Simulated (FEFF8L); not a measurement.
# Fine structure above the Sm L₃ edge of SmBi

SmBi (space group Fm3̄m, No. 225), a = 6.362 Å. The EXAFS of the Sm atoms was computed with FEFF from the structure: scattering paths within 6.5 Å, amplitude factor 1. Left: the oscillations, weighted by k². Right: the size of their Fourier transform over k from 3 to 11 1/Å. Ticks at the foot mark the neighbours' distances.

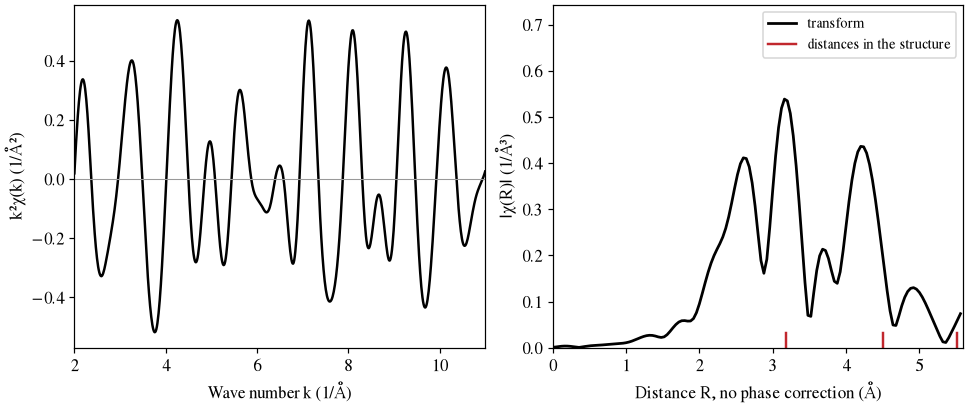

The nearest neighbours are six Bi at 3.18 Å, 12 Sm at 4.50 Å and eight Bi at 5.51 Å. The transform's peaks needn't stand at these distances: no phase correction is made, shells interfere, scattering over several neighbours adds peaks of its own, and a heavy neighbour alone can give two peaks. The highest peak lies at 3.17 Å. The damping is that of 77 K in a Debye model with an assumed Debye temperature of 100 K. One Debye temperature serves for all pairs, so stiff bonds are damped too much and soft ones too little.

The run (FEFF8L, EXAFS paths, SmBi, core hole full) took 2.5 s on 1 thread of Arm Neoverse N1, shared host.
